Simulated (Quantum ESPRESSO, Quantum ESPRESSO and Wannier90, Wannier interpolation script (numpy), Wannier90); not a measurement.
**VAu4: Hall response at cheaper and tighter settings**

Aim: repeat the whole chain for VAu4 with tighter settings, and see what each step buys.

Program: Quantum ESPRESSO and Wannier90. Level of theory: PBE, plane waves, spinors with spin–orbit coupling; Wannier interpolation. Results are calculated unless marked as measured.

**1. Starting point**

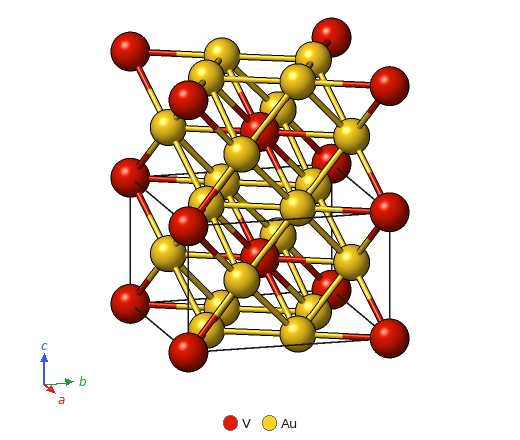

The starting structure, seen slightly off an axis (vanadium red, gold yellow). 1×1×2 cells are drawn. This picture shows the conventional cell, with its axes. Some periodic images of atoms are drawn too.

Coordinates:

```cif
data_structure
_symmetry_space_group_name_H-M 'I4/m'
_symmetry_Int_Tables_number 87
_cell_length_a 6.4911
_cell_length_b 6.4911
_cell_length_c 4.0301
_cell_angle_alpha 90.000
_cell_angle_beta 90.000
_cell_angle_gamma 90.000
_cell_volume 169.80
loop_
_atom_site_label
_atom_site_type_symbol
_atom_site_symmetry_multiplicity
_atom_site_Wyckoff_symbol
_atom_site_fract_x
_atom_site_fract_y
_atom_site_fract_z
_atom_site_occupancy
V1 V 2 a 0.00000 0.00000 0.00000 1
Au1 Au 8 h 0.20474 0.39658 0.00000 1
```

The cell is taken from the Materials Project. The cell comes from a database of computed structures and need not be a phase that has been made.

**2. The state with spin–orbit coupling, Quantum ESPRESSO**

Without spin–orbit coupling the anomalous Hall conductivity of a collinear magnet vanishes, so the run uses two-component states. It also sets the energy scale for the windows of the Wannier step. With the coupling on, the direction of the moments lowers the symmetry and decides which components may be finite.

Starting order: parallel moments, majority spin along (0.00, 0.00, 1.00).

scf.in

```
&control
  calculation = 'scf', prefix = 'w', outdir = './tmp', pseudo_dir = './pseudo'
/
&system
  ibrav = 0, nat = 5, ntyp = 2
  ecutwfc = 63
  occupations = 'smearing', smearing = 'fd', degauss = 0.003675
  nbnd = 133
  noncolin = .true., lspinorb = .true.
  starting_magnetization(1) = 0.173, angle1(1) = 0.0000, angle2(1) = 0.0000
/
&electrons
  conv_thr = 1e-09, mixing_beta = 0.4, mixing_mode = 'plain', electron_maxstep = 100
/
CELL_PARAMETERS angstrom
 -3.24552517 3.24552517 2.01502802
 3.24552517 -3.24552517 2.01502802
 3.24552517 3.24552517 -2.01502802
ATOMIC_SPECIES
 V 1.0 V.upf
 Au 1.0 Au.upf
ATOMIC_POSITIONS crystal
 V 0.00000000 0.00000000 0.00000000
 Au 0.60341642 0.20474355 0.80815997
 Au 0.39658358 0.79525645 0.19184003
 Au 0.20474355 0.39658358 0.60132713
 Au 0.79525645 0.60341642 0.39867287
K_POINTS automatic
 5 5 5 0 0 0
```

Launch:

```
$ OMP_NUM_THREADS=1 mpirun -n 4 pw.x -nk 4 -in scf.in > scf.out
```

The log of the run:

```text
Program PWSCF v.7.5 starts
     [... lines left out ...]
     number of atoms/cell      =            5
     [... lines left out ...]
     number of electrons       =        89.00
     number of Kohn-Sham states=          133
     kinetic-energy cutoff     =      63.0000  Ry
     charge density cutoff     =     252.0000  Ry
     scf convergence threshold =      1.0E-09
     [... lines left out ...]
[...]
[... lines left out ...]
     the Fermi energy is    19.5084 ev
!    total energy              =   -1329.23745462 Ry
     estimated scf accuracy    <          7.2E-10 Ry
     smearing contrib. (-TS)   =      -0.00242741 Ry
     [... lines left out ...]
     total magnetization       =    -0.00    -0.00     1.98 Bohr mag/cell
     absolute magnetization    =     2.30 Bohr mag/cell
     convergence has been achieved in  20 iterations
     [... lines left out ...]
   JOB DONE.
```

Run time: 3.7 min. Hardware: 4 MPI ranks of Intel Xeon 6975P-C (Granite Rapids), shared host; 15 min of CPU time.

Read from the output:

| Property | Result |
| --- | --- |
| Fermi energy | 19.51 eV |
| magnetization | 0, 0, 1.98 μB |
| absolute magnetization | 2.3 μB |

The run ends ferromagnetic, in the typed pattern.

**3. States on the Wannier mesh**

This interface needs every point of a uniform mesh, without symmetry, and many empty states for the outer window.

nscf.in

```
&control
  calculation = 'nscf', prefix = 'w', outdir = './tmp', pseudo_dir = './pseudo', verbosity = 'low'
/
&system
  ibrav = 0, nat = 5, ntyp = 2
  ecutwfc = 63
  occupations = 'smearing', smearing = 'fd', degauss = 0.003675
  nbnd = 222
  noncolin = .true., lspinorb = .true.
  starting_magnetization(1) = 0.173, angle1(1) = 0.0000, angle2(1) = 0.0000
  nosym = .true., noinv = .true.
/
&electrons
  conv_thr = 1e-09, mixing_beta = 0.4, mixing_mode = 'plain', electron_maxstep = 100, diago_full_acc = .true.
/
CELL_PARAMETERS angstrom
 -3.24552517 3.24552517 2.01502802
 3.24552517 -3.24552517 2.01502802
 3.24552517 3.24552517 -2.01502802
ATOMIC_SPECIES
 V 1.0 V.upf
 Au 1.0 Au.upf
ATOMIC_POSITIONS crystal
 V 0.00000000 0.00000000 0.00000000
 Au 0.60341642 0.20474355 0.80815997
 Au 0.39658358 0.79525645 0.19184003
 Au 0.20474355 0.39658358 0.60132713
 Au 0.79525645 0.60341642 0.39867287
K_POINTS crystal
27
 0.0000000000 0.0000000000 0.0000000000 0.03703704
 0.0000000000 0.0000000000 0.3333333333 0.03703704
 0.0000000000 0.0000000000 0.6666666667 0.03703704
 ... (the rest of the uniform mesh)
```

Launch:

```
$ OMP_NUM_THREADS=1 mpirun -n 4 pw.x -nk 4 -in nscf.in > nscf.out
```

The log of the run:

```text
     [... lines left out ...]
Program PWSCF v.7.5 starts
     [... lines left out ...]
     number of atoms/cell      =            5
     [... lines left out ...]
     number of electrons       =        89.00
     number of Kohn-Sham states=          222
     kinetic-energy cutoff     =      63.0000  Ry
     charge density cutoff     =     252.0000  Ry
     [... lines left out ...]
     Noncollinear calculation with spin-orbit
     [... lines left out ...]
     No symmetry found
     [... lines left out ...]
     number of k points=    27  Fermi-Dirac smearing, width (Ry)=  0.0037
     [... lines left out ...]
     the Fermi energy is    19.4880 ev
     (compare with:    19.5084 eV, computed in scf)
     [... lines left out ...]
```

Wall time 3.2 min (4 MPI ranks); 13 min of CPU time.

**4. Overlaps, projections and spin matrices**

Overlaps between neighbouring points give spreads and the position operator; the spin matrices serve the spin current.

pw2wan.in

```
&inputpp
  outdir = './tmp', prefix = 'w', seedname = 'w'
  write_mmn = .true., write_amn = .true., write_spn = .true., spn_formatted = .true.
/
```

Launch:

```
$ OMP_NUM_THREADS=1 mpirun -n 4 pw2wannier90.x -in pw2wan.in > pw2wannier90.out
```

The log of the run:

```text
     [... lines left out ...]
Program PW2WANNIER v.7.5 starts
     [... lines left out ...]
```

Elapsed: 56 s, on 4 MPI ranks; 3.7 min of CPU time.

**5. Wannier90**

The subspace is chosen for smoothness across the zone with the frozen states kept; with no localisation steps the functions are the projections of the trial orbitals on that subspace.

w.win

```
num_wann = 90
num_bands = 182
exclude_bands = 1-40
dis_win_max = 58.9
dis_froz_max = 21.51
dis_num_iter = 100
dis_conv_tol = 1e-7
dis_mix_ratio = 0.8
num_iter = 0
conv_tol = 1e-6
conv_window = 4
num_print_cycles = 50
guiding_centres = true
spinors = true
spn_formatted = true
write_u_matrices = true
begin projections
f=0.000000,0.000000,0.000000:s;p;d
f=0.603416,0.204744,0.808160:s;p;d
f=0.396584,0.795256,0.191840:s;p;d
f=0.204744,0.396584,0.601327:s;p;d
f=0.795256,0.603416,0.398673:s;p;d
end projections
begin unit_cell_cart
ang
 -3.24552517 3.24552517 2.01502802
 3.24552517 -3.24552517 2.01502802
 3.24552517 3.24552517 -2.01502802
end unit_cell_cart
begin atoms_frac
V 0.00000000 0.00000000 0.00000000
Au 0.60341642 0.20474355 0.80815997
Au 0.39658358 0.79525645 0.19184003
Au 0.20474355 0.39658358 0.60132713
Au 0.79525645 0.60341642 0.39867287
end atoms_frac
mp_grid = 3 3 3
begin kpoints
 0.0000000000 0.0000000000 0.0000000000
 0.0000000000 0.0000000000 0.3333333333
 0.0000000000 0.0000000000 0.6666666667
 ... (the rest of the uniform mesh)
end kpoints
```

Launch:

```
$ OMP_NUM_THREADS=1 mpirun -n 4 wannier90.x w > wannier90.out
```

The log of the run:

```text
[excerpt: banners, tables of k-points and intermediate centres left out]
                                    SYSTEM
                                    ------
                              Lattice Vectors (Ang)
                    a_1    -3.245525   3.245525   2.015028
                    a_2     3.245525  -3.245525   2.015028
                    a_3     3.245525   3.245525  -2.015028
                   Unit Cell Volume:      84.90066  (Ang^3)
                        Reciprocal-Space Vectors (Ang^-1)
                    b_1     0.000000   0.967977   1.559081
[...]
 All done: wannier90 exiting
```

This step gave:

```yaml
gauge_invariant_spread: 65.62 Å²
diagonal_spread: 6.49e-4 Å²
off_diagonal_spread: 47.08 Å²
total_spread: 112.7 Å²
```

Interpolated by postw90 (geninterp) along a path through the zone, the model misses the run's bands near the Fermi energy by 27 meV r.m.s. (244 meV at most).

**6. Interpolation on dense meshes**

The Berry curvature peaks sharply where spin–orbit coupling splits states near the Fermi energy, so the sum is repeated on finer meshes, and a temperature smooths the occupation step.

A script takes Wannier90's subspace and gauge as they are, with no iterations of its own, and reads the exact spin matrices. Pairs of states closer than 0.02 eV are damped in the spin and orbital sums (the key broadening serves the optics alone). Meshes are rounded to multiples of the Wannier mesh, and the results are averaged over the point group, which imposes its zeros and equalities. The key l_leaves_out drops the listed p shells from the orbital operator. Vectors are given as (σ_yz, σ_zx, σ_xy). The axis is that of the majority spin, which the programs print as a positive magnetization (up less down electrons); the magnetic moment of electrons points against their spin, so papers that count along it give the other sign.

berry.in

```
seed = w
model = wannier90
reduce_mesh = true
fermi_energy = 19.50837
temperature = 300
threads = 4
electrons = 49
moments = 0.000 0.000 1.917  0.000 -0.000 -0.009  0.000 -0.000 -0.009  -0.000 0.000 -0.009  -0.000 0.000 -0.009
meshes = 12 12 12  27 27 27  42 42 42
outer_window = 9.69 58.9
frozen_window = 9.69 21.51
l_leaves_out = 2 5 8 11 14  # p shells of the metals
broadening = 0.05
plane = -0.5 -0.0 -0.5  1 0 0  0 0 1
plane_points = 61
node_window = 0.2
node_mesh = 10
```

Launch:

```
$ python berry.py berry.in
```

The log of the run:

```text
Wannier interpolation of Berry-phase quantities

 bands 182, functions 90, k-points 27 (3 3 3), neighbours 12
 states in the outer window: 172 to 181; frozen: 56 to 58
 subspace: Omega_I = 65.6151 A^2 [...]; least singular value of the projections 1.75e-01; [...]; share on the trial orbitals 0.9964
 total spread 112.6914 A^2
   n      centre (A)                     spread (A^2)
   1    0.0000    0.0000    0.0000     1.8090
   2    0.0000    0.0000    0.0000     1.8967
   3    0.0000    0.0000    0.0000     1.8803
   4    0.0000    0.0000    0.0000     1.9722
   5    0.0000    0.0000    0.0000     1.9251
   6    0.0000    0.0000    0.0000     2.0260
[...]
sums are averaged over 8 operations of the point group (0 with time reversal)
 Fermi level of the model for 49 electrons at 300 K: 19.5077 eV (-1 meV from the typed one)
 model ready after 14 s

 anomalous Hall conductivity at the Fermi level (S/cm)
   mesh            T = 0: yz          zx          xy    |  T: yz          zx          xy       seconds   points summed
   12   12   12          0.0         0.0     -1068.0  |         0.0         0.0     -1067.0       9.5      1728
   27   27   27          0.0         0.0     -1190.7  |         0.0         0.0     -1115.7      14.9      2835
   42   42   42          0.0         0.0     -1137.6  |         0.0         0.0     -1096.3      54.1     10152
 mesh 12 12 12: spin Hall z:xy x:yz y:zx     461.0     458.1     720.6; orbital    1268.3     882.7    1146.3; Nernst   0.000   0.000   1.417
 mesh 27 27 27: spin Hall z:xy x:yz y:zx     459.4     615.5     806.5; orbital    1242.7     872.5    1158.0; Nernst   0.000   0.000   0.933
 mesh 42 42 42: spin Hall z:xy x:yz y:zx     456.1     607.3     768.4; orbital    1242.6     885.8    1154.5; Nernst   0.000   0.000   1.645
 largest part removed by the averaging on the shifted mesh 12 12 12 (noise of model and mesh): ahc 44, shc 100, ohc 69

 at the Fermi level, T = 300 K: states below 49.000, density of states 4.159 /eV a cell
 anomalous Nernst conductivity yz zx xy (A/(m K)):     0.000     0.000     1.645
 plasma energies xx yy zz (eV):    2.925    2.925    3.186
 spin moment of the model (muB):    0.000    0.000    1.986
 orbital moment about the atoms (muB):   0.0000   0.0000   0.0754
 spin Hall conductivity ((hbar/e) S/cm); rows current, columns field
   x         0.0        0.0      317.8
             0.0        0.0      607.3
          -157.8     -768.4        0.0
   y         0.0        0.0     -607.3
             0.0        0.0      317.8
           768.4     -157.8        0.0
   z       -49.6      456.1        0.0
          -456.1      -49.6        0.0
             0.0        0.0      -25.7
 orbital (atom-centred) Hall conductivity ((hbar/e) S/cm); rows current, columns field
   x         0.0        0.0       -7.6
             0.0        0.0      885.8
           -70.3    -1154.5        0.0
   y         0.0        0.0     -885.8
             0.0        0.0       -7.6
          1154.5      -70.3        0.0
   z      -173.4     1242.6        0.0
         -1242.6     -173.4        0.0
             0.0        0.0     -126.5
[...]
curvature map on 61 x 61 points: largest |Omega| x y z (A^2)      277.5      687.1       66.3

 touching points of neighbouring bands within 0.2 eV: 40 found (22 s; the search isn't exhaustive)
    k (fractional)              lower band  E-EF (eV)  Chern number
   0.2190   0.2190   0.2810       50       0.169 line or unresolved
   0.3817  -0.3817   0.4466       49      -0.059 line or unresolved
   0.1020  -0.0796   0.4671       48       0.138 line or unresolved
   0.4963  -0.4963  -0.3712       49      -0.055 line or unresolved
  -0.2221   0.2221   0.2311       48      -0.063 line or unresolved
   0.0396  -0.1696   0.4796       49       0.161       +1
   0.4143   0.4143   0.0857       49       0.166 line or unresolved
  -0.0857  -0.0857  -0.4143       49       0.166 line or unresolved
  -0.3794   0.3794  -0.0739       48      -0.044 line or unresolved
  -0.1390   0.1026  -0.0497       47       0.020 line or unresolved
  -0.2810  -0.2810  -0.2190       50       0.169 line or unresolved
  -0.3497   0.4796   0.0396       49       0.161       -1
   0.4407  -0.2386   0.3485       50       0.088       +1
  -0.3863   0.3863  -0.3528       49      -0.083 line or unresolved
   0.2609  -0.2609  -0.2436       48      -0.122 line or unresolved
   0.3497  -0.4796  -0.0396       49       0.161       +1
   0.3555  -0.3555  -0.3782       49      -0.086 line or unresolved
   0.0857   0.0857   0.4143       49       0.166 line or unresolved
   0.3732   0.2523   0.1270       50       0.161       +1
   0.3646   0.4342  -0.3532       51       0.103 line or unresolved
  -0.3243  -0.3243   0.3243       50       0.047 line or unresolved
   0.2797  -0.2797  -0.2696       48      -0.148 line or unresolved
  -0.3664   0.3664   0.4298       49      -0.062 line or unresolved
   0.1026  -0.1390   0.0861       47       0.020 line or unresolved
  -0.4342  -0.3646   0.4457       51       0.103 line or unresolved
  -0.1072   0.3962   0.0546       49      -0.154       +1
  -0.1902  -0.4926  -0.1020       50       0.160       +1
  -0.0900   0.0900   0.4117       48      -0.038 line or unresolved
  -0.4143  -0.4143  -0.0857       49       0.166 line or unresolved
  -0.4796   0.3497   0.1696       49       0.161       +1
  -0.3457  -0.3457  -0.1543       50       0.166 line or unresolved
  -0.1543   0.3377  -0.4149       48      -0.134       -1
   0.4938   0.4071  -0.1383       49       0.055       +1
  -0.0197   0.0197   0.3295       48       0.026 line or unresolved
  -0.3732  -0.2523  -0.1270       50       0.161       -1
  -0.1270  -0.2475  -0.2523       50       0.161       +1
  -0.3332   0.3332  -0.0308       48       0.010 line or unresolved
  -0.0396   0.1696  -0.4796       49       0.161       -1
   0.2523   0.3732   0.2475       50       0.161       +1
  -0.3265   0.2530  -0.3602       49      -0.088 line or unresolved

 done after 148 s
```

It took 2.5 min on 4 threads; peak memory 0.88 GiB.

The model follows the run's bands within 1.5 eV of the Fermi energy to 27 meV r.m.s. and 244 meV at worst, inside the 50 and 400 meV that were set as limits.

On the meshes from coarse to fine the Hall conductivity along the spin axis at 300 K reads -1067, -1116 and -1096 S/cm. The last step changes it by about 2 %, so at the Fermi energy the sum has settled for this model.

On the meshes from coarse to fine the spin Hall component z:xy at 300 K reads 461, 459 and 456 (hbar/e) S/cm. The last step changes it by under 1 %, so at the Fermi energy the sum has settled for this model.

T = 300 K, mesh [42, 42, 42]. Table of anomalous Hall conductivity, xy by shift of the Fermi energy, zero at the neutral filling:

| shift of the Fermi energy (eV) | anomalous Hall conductivity, xy (S/cm) |
| --- | --- |
| -1.50 | 560 |
| -1.25 | 132 |
| -1.00 | 56.8 |
| -0.75 | -19.2 |
| -0.50 | -325 |
| -0.25 | -963 |
| 0.00 | -1096 |
| 0.25 | -884 |
| 0.50 | -423 |
| 0.75 | -175 |
| 1.00 | 220 |
| 1.25 | -237 |
| 1.50 | 1008 |

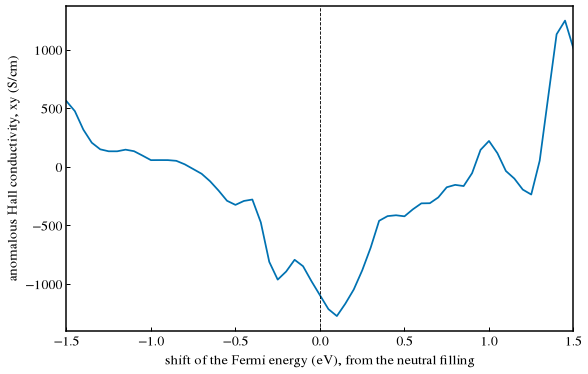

Anomalous Hall conductivity, xy against shift of the Fermi energy.

T = 300 K, mesh [42, 42, 42]. Spin Hall conductivity, z:xy against shift of the Fermi energy, zero at the neutral filling:

| shift of the Fermi energy (eV) | spin Hall conductivity, z:xy ((hbar/e) S/cm) |
| --- | --- |
| -1.4 | 452 |
| -1.2 | 289 |
| -1.0 | 244 |
| -0.8 | 228 |
| -0.6 | 363 |
| -0.4 | 379 |
| -0.2 | 384 |
| 0.0 | 456 |
| 0.2 | 741 |
| 0.4 | 305 |
| 0.6 | 165 |
| 0.8 | 187 |
| 1.0 | 239 |
| 1.2 | 163 |
| 1.4 | 617 |

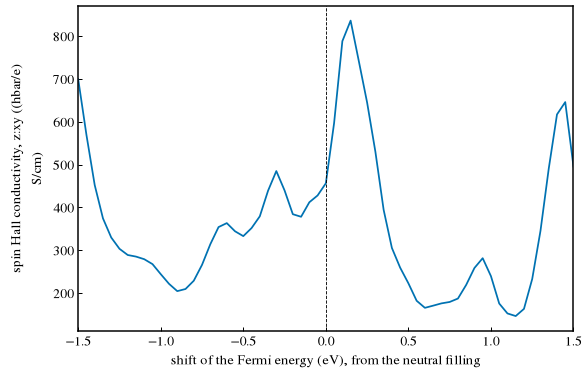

Spin Hall conductivity, z:xy against shift of the Fermi energy.

**7. The state with spin–orbit coupling, Quantum ESPRESSO**

The chain is run anew with the cutoff, the self-consistent mesh, the Wannier mesh and the top of the frozen window raised together, so their effects aren't told apart.

Starting order: parallel moments, majority spin along (0.00, 0.00, 1.00).

Edit scf.in of step 2 so:

```diff
@@ -5,3 +5,3 @@
   ibrav = 0, nat = 5, ntyp = 2
-  ecutwfc = 63
+  ecutwfc = 71
   occupations = 'smearing', smearing = 'fd', degauss = 0.003675
@@ -28,2 +28,2 @@
 K_POINTS automatic
- 5 5 5 0 0 0
+ 6 6 6 0 0 0
```

Launch:

```
$ OMP_NUM_THREADS=1 mpirun -n 4 pw.x -nk 4 -in scf.in > scf.out
```

The log of the run:

```text
     [... lines left out ...]
Program PWSCF v.7.5 starts
     [... lines left out ...]
     number of atoms/cell      =            5
     [... lines left out ...]
     number of electrons       =        89.00
     number of Kohn-Sham states=          133
     kinetic-energy cutoff     =      71.0000  Ry
     charge density cutoff     =     284.0000  Ry
     scf convergence threshold =      1.0E-09
[...]
[... lines left out ...]
     the Fermi energy is    19.4937 ev
!    total energy              =   -1329.24807459 Ry
     estimated scf accuracy    <          8.3E-10 Ry
     smearing contrib. (-TS)   =      -0.00268370 Ry
     [... lines left out ...]
     total magnetization       =     0.00     0.00     1.97 Bohr mag/cell
     absolute magnetization    =     2.28 Bohr mag/cell
     convergence has been achieved in  21 iterations
     [... lines left out ...]
```

Wall time 8.9 min (4 MPI ranks); 35 min of CPU time.

Numbers from this step:

```
Fermi energy           : 19.49 eV
magnetization          : 0, 0, 1.97 μB
absolute magnetization : 2.28 μB
```

The run ends ferromagnetic, in the typed pattern.

Against the run before, the free energy moves by -29 meV an atom.

(Part 1 of 3 ends here.)

[Logs and program files are shortened in this print: banners, set-up blocks, solver, clock and traceback lines can be left out without a mark of their own.]

[Logs are printed without paths, hosts, clocks, repeated set-up lines and the standing remarks that a program may print on its own settings, such as how far it seeks lower states.]

[Hosts, paths, dates, database ids (printed as entryN), source tags and the programs' standing remarks are cut or masked in the printed files.]

[Where a cell is said to come from a database of computed structures, the database is the Materials Project.]

[Lattice constants of own cells that a recipe calls measured were typed without a cited source.]
